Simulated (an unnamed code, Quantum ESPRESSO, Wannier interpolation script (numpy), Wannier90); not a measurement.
# Fe: cost and accuracy of the Hall conductivities

Cheaper and tighter settings are run for Fe. Which results move, and what do they cost?

Main program and level: unnamed code; PBE, plane waves, spinors with spin–orbit coupling; Wannier interpolation.

**What experiment says.** Anomalous Hall conductivity: 1032 S/cm (counted along the magnetisation); bulk iron, as quoted in X. Wang, D. Vanderbilt, J. R. Yates and I. Souza, arXiv:0708.0858 (2007), Table II.

## Step 1: The structure

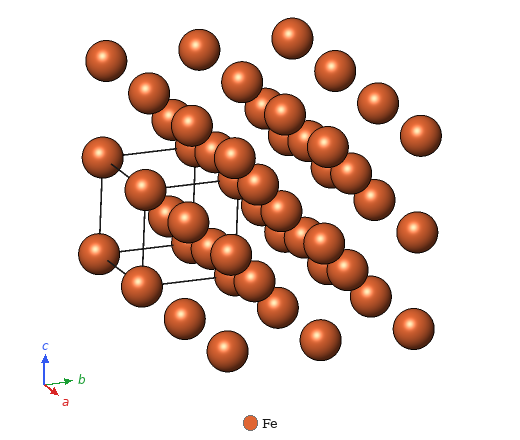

The cell as given, slightly off an axis (iron orange). 3×2×2 cells are drawn. This picture shows the conventional cell, with its axes. Some periodic images of atoms are drawn too.

Structure file:

```cif
data_structure
_symmetry_space_group_name_H-M 'Im-3m'
_symmetry_Int_Tables_number 229
_cell_length_a 2.8403
_cell_length_b 2.8403
_cell_length_c 2.8403
_cell_angle_alpha 90.000
_cell_angle_beta 90.000
_cell_angle_gamma 90.000
_cell_volume 22.91
loop_
_atom_site_label
_atom_site_type_symbol
_atom_site_symmetry_multiplicity
_atom_site_Wyckoff_symbol
_atom_site_fract_x
_atom_site_fract_y
_atom_site_fract_z
_atom_site_occupancy
Fe1 Fe 2 a 0.00000 0.00000 0.00000 1
```

The cell is taken from the Crystallography Open Database. 

## Step 2: Self-consistent run, the unnamed code

Without spin–orbit coupling the anomalous Hall conductivity of a collinear magnet vanishes, so the run uses two-component states. It also sets the energy scale for the windows of the Wannier step. With the coupling on, the direction of the moments lowers the symmetry and decides which components may be finite. A path through the zone is solved too, as a test for the model.

Starting order: parallel moments, majority spin along (0.00, 0.00, 1.00).

Contents of input.yaml:

```yaml
crystal:
  lattice:
    - [-1.4201633333, 1.4201633333, 1.4201633333]
    - [1.4201633333, -1.4201633333, 1.4201633333]
    - [1.4201633333, 1.4201633333, -1.4201633333]
  atoms:
    - { symbol: Fe, position: [0.0, 0.0, 0.0], spin: 2.8, spin_axis: [0.0, 0.0, 1.0] }
kpoints:
  mp_grid: { grid: [8, 8, 8] }
  band_path:
    path:
      - [0.0, 0.0, 0.0]
      - [0.5, -0.5, 0.5]
      - [0.0, 0.0, 0.5]
      - [0.0, 0.0, 0.0]
      - [0.25, 0.25, 0.25]
      - [0.5, -0.5, 0.5]
    npoints: 15
scf:
  occupations: { method: fermi_dirac, width: 0.05 }
  n_extra_bands: 12
  max_iter: 120
hamiltonian:
  xc: pbe
  pseudopotentials: { kind: nc_fr }
magnetization:
  noncollinear: true
  spin_orbit: true
basis:
  ecutwfc: 860.0
output:
  write_bands: true
  eigenvalues: true
checkpoint:
  write: ck
```

Launch:

```console
dft run input.yaml --threads 16 --pin off --max-ram 30720MiB --backend cpu --events-out ev --progress --plain --runs-dir out
```

Numbers of over 12 decimals in the logs are rounded to 6 here.

The log of the run:

```text
Warning: basis.ecutwfc = 860 eV is below the records' recommended 1224.512381 eV, and the density's cutoff is lower with it unless basis.ecutrho_ratio is high enough to keep the records' density cutoff: compare with a run at a higher cutoff
scf.n_extra_bands = 12 over 16 filled bands (N_el = 16.0): the run solves 28 bands
Engine: dft, aarch64-unknown-linux-gnu
Pseudopotentials: kind: nc_fr
[...]
k-point 0: bands = [... 12 lower, 15.9333, 17.1248, 17.1318, 18.2090, 18.2313, 18.2621, 20.2237, 20.2250, ... 8 higher]
  k-point 1: bands = [... 12 lower, 16.2726, 17.0379, 17.2014, 18.0550, 18.1947, 18.6388, 20.0761, 20.2977, ... 8 higher]
  k-point 2: bands = [... 12 lower, 16.9975, 17.1361, 17.2650, 17.5777, 17.8985, 19.6112, 19.9317, 20.3789, ... 8 higher]
  k-point 58: bands = [... 12 lower, 18.2482, 18.2833, 18.3178, 20.9108, 20.9467, 20.9817, 28.0136, 28.0727, ... 8 higher]
[key lines of the parts left out:]
SCF converged after 11 iterations
Magnetization: |M| = 2.3603 μB,  M = (+0.0000, +0.0000, +2.3603) μB
Free energy (F): -3409.077936 eV
Fermi energy:    18.336998 eV
```

Wall time 3.1 s (16 threads of Arm Neoverse N1, shared host); peak memory 0.53 GiB; 38 s of CPU time.

This step gave:

* Fermi energy: 18.34 eV
* magnetization: 2.360 μB

The run ends ferromagnetic, in the typed pattern.

The cutoff lies under the one recommended for these potentials, to save time; total energies need not be converged at it.

## Step 3: Wannier functions

The dense sums are done on a tight-binding model made from this coarse mesh. The frozen window covers the Fermi energy, where the model has to be best; the outer window reaches high to give the trial orbitals states to project on.

Trial orbitals: Fe 4s, Fe 4p and Fe 3d (18 spinor functions). The windows are counted from the Fermi energy of the run before: outer to 48.0 eV above it, frozen to 2.0 eV.

input.yaml, the sections that differ from step 2:

```yaml
kpoints:
  mp_grid: { grid: [8, 8, 8] }
checkpoint:
  read: ck
  post_process_only: true
output:
  wannier:
    kmesh: [6, 6, 6]
    projections:
      - { species: Fe, l: s, shell: 4 }
      - { species: Fe, l: p, shell: 4 }
      - { species: Fe, l: d, shell: 3 }
    seedname: w
    disentanglement: { window: [9.8, 66.34], frozen_window: [9.8, 20.34] }
# crystal, scf, hamiltonian, magnetization, basis: as in step 2
```

The log of the run:

```text
[...]
Fe: the file doesn't list 4p, so it is added from the neutral free atom
[...]
Crystal: 1 atoms, lattice volume = 11.457 Å³
Basis set: ecut = 860 eV, 675 PW (Γ)
Bands: 28, of which v1, the nominal top of the filled ones, is band 16 counted from 1 (15 counted from 0)
Symmetry: 8 space group operations + 8 with time reversal
[...]
k-points: 59 of 512 (time reversal used)
[...]
--- Band table (eV; the first three rows and the last of 59) ---
  k-point 0: bands = [... 12 lower, 15.9333, 17.1248, 17.1318, 18.2090, 18.2313, 18.2621, 20.2237, 20.2250, ... 8 higher]
  k-point 1: bands = [... 12 lower, 16.2726, 17.0379, 17.2014, 18.0550, 18.1947, 18.6388, 20.0761, 20.2977, ... 8 higher]
  k-point 2: bands = [... 12 lower, 16.9975, 17.1361, 17.2650, 17.5777, 17.8985, 19.6112, 19.9317, 20.3789, ... 8 higher]
  k-point 58: bands = [... 12 lower, 18.2482, 18.2833, 18.3178, 20.9108, 20.9467, 20.9817, 28.0136, 28.0727, ... 8 higher]
[key lines of the parts left out:]
Magnetization: |M| = 2.3603 μB,  M = (+0.0000, +0.0000, +2.3603) μB
Free energy (F): -3409.077936 eV
Fermi energy:    18.336998 eV
```

Wall time 12 s (16 threads); peak memory 0.73 GiB.

The run warns that some states missed the solver's threshold; the test on the path below shows whether that reached the model.

The run wrote the overlaps, projections and energies for the next step.

## Step 4: Interpolation on dense meshes

The Berry curvature peaks sharply where spin–orbit coupling splits states near the Fermi energy, so the sum is repeated on finer meshes, and a temperature smooths the occupation step.

A script picks the subspace from the projections, lowers the spread by a short descent, and takes spin and orbital operators from the orthonormalised projections. Pairs of states closer than 0.02 eV are damped in the spin and orbital sums (the key broadening serves the optics alone). Meshes are rounded to multiples of the Wannier mesh, and the results are averaged over the point group, which imposes its zeros and equalities. The tops of the windows are set anew from the energies on the Wannier mesh. The key l_leaves_out drops the listed p shells from the orbital operator. Vectors are given as (σ_yz, σ_zx, σ_xy). The axis is that of the majority spin, which the programs print as a positive magnetization (up less down electrons); the magnetic moment of electrons points against their spin, so papers that count along it give the other sign.

Contents of berry.in:

```
seed = w
model = projections
fermi_energy = 18.33700
temperature = 300
threads = 16
electrons = 8
moments = -0.000 -0.000 2.349
meshes = 48 48 48  102 102 102  156 156 156
reduce_mesh = true
outer_window = 9.8 63.51
frozen_window = 9.8 20.34
subspace_iterations = 15
spread_steps = 150
start = atomic
l_leaves_out = 2  # p shells of the metals
broadening = 0.2
plane = -0.0 -0.5 -0.5  0 1 0  0 0 1
plane_points = 61
node_window = 0.2
node_mesh = 14
tight_binding_limit = true
bands_file = bands.tsv
path = 0 0 0  0.5 -0.5 0.5  0 -0 0.5  0 0 0  0.25 0.25 0.25  0.5 -0.5 0.5
check_window = 1.5
```

Launch:

```console
python berry.py berry.in
```

The log of the run:

```text
Wannier interpolation of Berry-phase quantities

 bands 44, functions 18, k-points 216 (6 6 6), neighbours 12
 states in the outer window: 24 to 35; frozen: 7 to 12
 subspace: Omega_I = 10.5886 A^2 after 15 iterations; least singular value of the projections 7.11e-02; spread descent 14 steps; share on the trial orbitals 0.9900
 total spread 17.2068 A^2
   n      centre (A)                     spread (A^2)
   1    0.0000    0.0000    0.0000     1.3615
   2    0.0000    0.0000    0.0000     1.4123
   3    0.0000    0.0000    0.0000     1.5685
   4    0.0000    0.0000    0.0000     1.6389
   5    0.0000    0.0000    0.0000     1.5686
   6    0.0000    0.0000    0.0000     1.6389
[...]
sums are averaged over 16 operations of the point group (8 with time reversal)
 Fermi level of the model for 8 electrons at 300 K: 18.3174 eV (-20 meV from the typed one)

 bands on the path within 1.5 eV of the Fermi level: miss against the run's own, r.m.s. 17.1 meV, largest 68 meV (653 levels)
 model ready after 13 s

 anomalous Hall conductivity at the Fermi level (S/cm)
   mesh            T = 0: yz          zx          xy    |  T: yz          zx          xy       seconds   points summed
   48   48   48          0.0         0.0      -552.4  |         0.0         0.0      -620.9      11.0    110592
  102  102  102          0.0         0.0      -618.0  |         0.0         0.0      -660.9       9.0     87480
  156  156  156          0.0         0.0      -554.9  |         0.0         0.0      -630.8      29.2    287280
 mesh 48 48 48: spin Hall z:xy x:yz y:zx      38.6     665.4     646.0; orbital    2382.4    2381.0    2385.3; Nernst   0.000   0.000  -1.399
 mesh 102 102 102: spin Hall z:xy x:yz y:zx      42.8     576.1     576.7; orbital    2374.3    2386.1    2377.2; Nernst   0.000   0.000  -0.802
 mesh 156 156 156: spin Hall z:xy x:yz y:zx      40.6     637.8     644.9; orbital    2383.8    2396.9    2388.3; Nernst   0.000   0.000  -1.501
 without the off-diagonal position elements, mesh 102 102 102, at T:         0.0         0.0      -656.3
 largest part removed by the averaging on the shifted mesh 48 48 48 (noise of model and mesh): ahc 8, shc 206, ohc 9

 at the Fermi level, T = 300 K: states below 8.000, density of states 1.023 /eV a cell
 anomalous Nernst conductivity yz zx xy (A/(m K)):     0.000     0.000    -1.501
 plasma energies xx yy zz (eV):    6.489    6.489    6.463
 spin moment of the model (muB):    0.000    0.000    2.323
 orbital moment about the atoms (muB):   0.0000   0.0000   0.0519
 spin Hall conductivity ((hbar/e) S/cm); rows current, columns field
   x         0.0        0.0        0.0
             0.0        0.0      637.8
             0.0     -644.9        0.0
   y         0.0        0.0     -637.8
             0.0        0.0        0.0
           644.9        0.0        0.0
   z         0.0       40.6        0.0
           -40.6        0.0        0.0
             0.0        0.0        0.0
 orbital (atom-centred) Hall conductivity ((hbar/e) S/cm); rows current, columns field
   x         0.0        0.0        0.0
             0.0        0.0     2396.9
             0.0    -2388.3        0.0
   y         0.0        0.0    -2396.9
             0.0        0.0        0.0
          2388.3        0.0        0.0
   z         0.0     2383.8        0.0
         -2383.8        0.0        0.0
             0.0        0.0        0.0
[...]
curvature map on 61 x 61 points: largest |Omega| x y z (A^2)       22.6       22.6       24.4

 touching points of neighbouring bands within 0.2 eV: 26 found (5 s; the search isn't exhaustive)
    k (fractional)              lower band  E-EF (eV)  Chern number
  -0.1609   0.1609   0.1817        8      -0.030 line or unresolved
   0.1609  -0.1609   0.1817        8      -0.030 line or unresolved
  -0.1260   0.1260  -0.1173        8      -0.075 line or unresolved
   0.1260  -0.1260  -0.1173        8      -0.075 line or unresolved
  -0.0999   0.0999   0.0940        8      -0.082 line or unresolved
   0.0999  -0.0999   0.0940        8      -0.082 line or unresolved
  -0.2217   0.2217  -0.4183        7      -0.035 line or unresolved
   0.2217  -0.2217  -0.4183        7      -0.035 line or unresolved
  -0.0798   0.0798  -0.0799        8      -0.084 line or unresolved
   0.0798  -0.0798  -0.0799        8      -0.084 line or unresolved
  -0.0801   0.0801   0.0818        8      -0.084 line or unresolved
  -0.2441   0.2441  -0.4861        7       0.161 line or unresolved
   0.2441  -0.2441  -0.4861        7       0.161 line or unresolved
  -0.2429   0.2429  -0.4768        7       0.150 line or unresolved
   0.2429  -0.2429  -0.4768        7       0.150 line or unresolved
   0.0340   0.0340  -0.0340        9      -0.055       -1
  -0.1613   0.1613   0.1837        8      -0.030 line or unresolved
   0.1613  -0.1613   0.1837        8      -0.030 line or unresolved
  -0.4730  -0.4730   0.4730        6      -0.047       +1
   0.4691  -0.4691  -0.2415        7       0.137 line or unresolved
  -0.4691   0.4691  -0.2415        7       0.137 line or unresolved
  -0.4440   0.4441   0.2341        7       0.070 line or unresolved
   0.4441  -0.4440   0.2341        7       0.070 line or unresolved
  -0.2181   0.2181   0.2211        9       0.151 line or unresolved
   0.2181  -0.2181   0.2211        9       0.151 line or unresolved
  -0.0340  -0.0340   0.0340        9      -0.055       +1

 done after 75 s
```

Run time: 75 s. Hardware: 16 threads; peak memory 0.42 GiB.

The model follows the run's bands within 1.5 eV of the Fermi energy to 17 meV r.m.s. and 68 meV at worst, inside the 50 and 400 meV that were set as limits.

On the meshes from coarse to fine the Hall conductivity along the spin axis at 300 K reads -621, -661 and -631 S/cm. The last step changes it by about 5 %.

On the meshes from coarse to fine the spin Hall component z:xy at 300 K reads 39, 43 and 41 (hbar/e) S/cm. The last step changes it by about 5 %.

T = 300 K, mesh [156, 156, 156]. The anomalous Hall conductivity, xy by shift of the Fermi energy, zero at the neutral filling:

| shift of the Fermi energy (eV) | anomalous Hall conductivity, xy (S/cm) |
| --- | --- |
| -1.4 | 362 |
| -1.2 | -800 |
| -1.0 | -1371 |
| -0.8 | 261 |
| -0.6 | 364 |
| -0.4 | -283 |
| -0.2 | -574 |
| 0.0 | -631 |
| 0.2 | -708 |
| 0.4 | -418 |
| 0.6 | -391 |
| 0.8 | -372 |
| 1.0 | -361 |
| 1.2 | -381 |
| 1.4 | -411 |

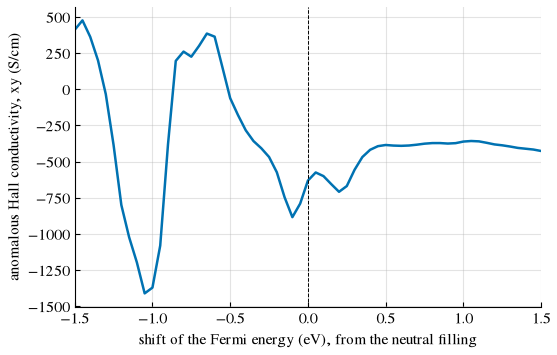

Anomalous Hall conductivity, xy, plotted against shift of the Fermi energy.

T = 300 K, mesh [156, 156, 156]. The spin Hall conductivity, z:xy by shift of the Fermi energy, zero at the neutral filling:

| shift of the Fermi energy (eV) | spin Hall conductivity, z:xy ((hbar/e) S/cm) |
| --- | --- |
| -1.50 | -145 |
| -1.25 | -255 |
| -1.00 | 616 |
| -0.75 | -67.6 |
| -0.50 | 19.8 |
| -0.25 | 164 |
| 0.00 | 40.6 |
| 0.25 | 1.1 |
| 0.50 | -87.8 |
| 0.75 | -89.4 |
| 1.00 | -66.2 |
| 1.25 | -32 |
| 1.50 | 9.1 |

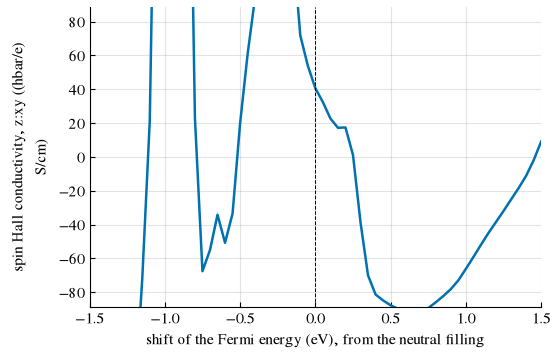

Spin Hall conductivity, z:xy, plotted against shift of the Fermi energy.

## Step 5: The state with spin–orbit coupling, the unnamed code

The chain is run anew with the cutoff, the self-consistent mesh, the Wannier mesh and the top of the frozen window raised together, so their effects aren't told apart.

Starting order: parallel moments, majority spin along (0.00, 0.00, 1.00).

input.yaml, the sections that differ from step 3:

```yaml
kpoints:
  mp_grid: { grid: [10, 10, 10] }
  band_path:
    path:
      - [0.0, 0.0, 0.0]
      - [0.5, -0.5, 0.5]
      - [0.0, 0.0, 0.5]
      - [0.0, 0.0, 0.0]
      - [0.25, 0.25, 0.25]
      - [0.5, -0.5, 0.5]
    npoints: 15
basis:
  ecutwfc: 980.0
output:
  write_bands: true
  eigenvalues: true
checkpoint:
  write: ck
# crystal, scf, hamiltonian, magnetization: as in step 3
```

Launch:

```console
dft run input.yaml --threads 16 --pin off --max-ram 30720MiB --backend cpu --events-out ev --progress --plain --runs-dir out
```

The log of the run:

```text
[...]
Crystal: 1 atoms, lattice volume = 11.457 Å³
Basis set: ecut = 980 eV, 791 PW (Γ)
Bands: 28, of which v1, the nominal top of the filled ones, is band 16 counted from 1 (15 counted from 0)
Symmetry: 8 space group operations + 8 with time reversal
[...]
k-points: 102 of 1000 (time reversal used)
[...]
k-point 0: bands = [... 12 lower, 16.0543, 17.1980, 17.2057, 18.0700, 18.0915, 18.1229, 20.2041, 20.2050, ... 8 higher]
  k-point 1: bands = [... 12 lower, 16.2465, 17.1001, 17.2109, 17.9629, 18.0561, 18.3386, 20.0640, 20.2104, ... 8 higher]
  k-point 2: bands = [... 12 lower, 16.8457, 17.0066, 17.2425, 17.6234, 17.8865, 19.0036, 19.8632, 20.2488, ... 8 higher]
  k-point 101: bands = [... 12 lower, 18.3970, 18.4318, 18.4666, 20.7770, 20.8130, 20.8482, 28.0418, 28.0875, ... 8 higher]
[key lines of the parts left out:]
SCF converged after 13 iterations
Magnetization: |M| = 2.1726 μB,  M = (-0.0000, -0.0000, +2.1726) μB
Free energy (F): -3410.049437 eV
Fermi energy:    18.331226 eV
```

The job ended after 6.8 s (16 threads; peak memory 0.67 GiB; 90 s of CPU time).

Numbers from this step:

```
Fermi energy  : 18.33 eV
magnetization : 2.173 μB
```

The run ends ferromagnetic, in the typed pattern.

Against the run before, the free energy moves by -972 meV an atom.

## Step 6: Overlaps and projections

The Wannier step is made anew for this run.

Trial orbitals: Fe 4s, Fe 4p and Fe 3d (18 spinor functions). The windows are counted from the Fermi energy of the run before: outer to 48.0 eV above it, frozen to 3.0 eV.

input.yaml, the sections that differ from step 5:

```yaml
kpoints:
  mp_grid: { grid: [10, 10, 10] }
checkpoint:
  read: ck
  post_process_only: true
output:
  wannier:
    kmesh: [7, 7, 7]
    projections:
      - { species: Fe, l: s, shell: 4 }
      - { species: Fe, l: p, shell: 4 }
      - { species: Fe, l: d, shell: 3 }
    seedname: w
    disentanglement: { window: [9.82, 66.33], frozen_window: [9.82, 21.33] }
# crystal, scf, hamiltonian, magnetization, basis: as in step 5
```

The log of the run:

```text
[...]
Fe: the file doesn't list 4p, so it is added from the neutral free atom
[...]
Crystal: 1 atoms, lattice volume = 11.457 Å³
Basis set: ecut = 980 eV, 791 PW (Γ)
Bands: 28, of which v1, the nominal top of the filled ones, is band 16 counted from 1 (15 counted from 0)
Symmetry: 8 space group operations + 8 with time reversal
[...]
k-points: 102 of 1000 (time reversal used)
[...]
--- Band table (eV; the first three rows and the last of 102) ---
  k-point 0: bands = [... 12 lower, 16.0543, 17.1980, 17.2057, 18.0700, 18.0915, 18.1229, 20.2041, 20.2050, ... 8 higher]
  k-point 1: bands = [... 12 lower, 16.2465, 17.1001, 17.2109, 17.9629, 18.0561, 18.3386, 20.0640, 20.2104, ... 8 higher]
  k-point 2: bands = [... 12 lower, 16.8457, 17.0066, 17.2425, 17.6234, 17.8865, 19.0036, 19.8632, 20.2488, ... 8 higher]
  k-point 101: bands = [... 12 lower, 18.3970, 18.4318, 18.4666, 20.7770, 20.8130, 20.8482, 28.0418, 28.0875, ... 8 higher]
[key lines of the parts left out:]
Magnetization: |M| = 2.1726 μB,  M = (-0.0000, -0.0000, +2.1726) μB
Free energy (F): -3410.049437 eV
Fermi energy:    18.331226 eV
```

Wall time 20 s (16 threads); peak memory 1.1 GiB.

The run warns that some states missed the solver's threshold; the test on the path below shows whether that reached the model.

The run wrote the overlaps, projections and energies for the next step.

(Continued in part 2 of 2.)

[Logs and program files are shortened in this print: banners, set-up blocks, solver, clock and traceback lines can be left out without a mark of their own.]

[Logs are printed without paths, hosts, clocks, repeated set-up lines and the standing remarks that a program may print on its own settings, such as how far it seeks lower states.]

[Hosts, paths, dates, database ids (printed as entryN), source tags and the programs' standing remarks are cut or masked in the printed files.]

[Where a cell is said to come from a database of computed structures, the database is the Materials Project.]

[Lattice constants of own cells that a recipe calls measured were typed without a cited source.]

[This study's Quantum ESPRESSO runs used version 7.5.]
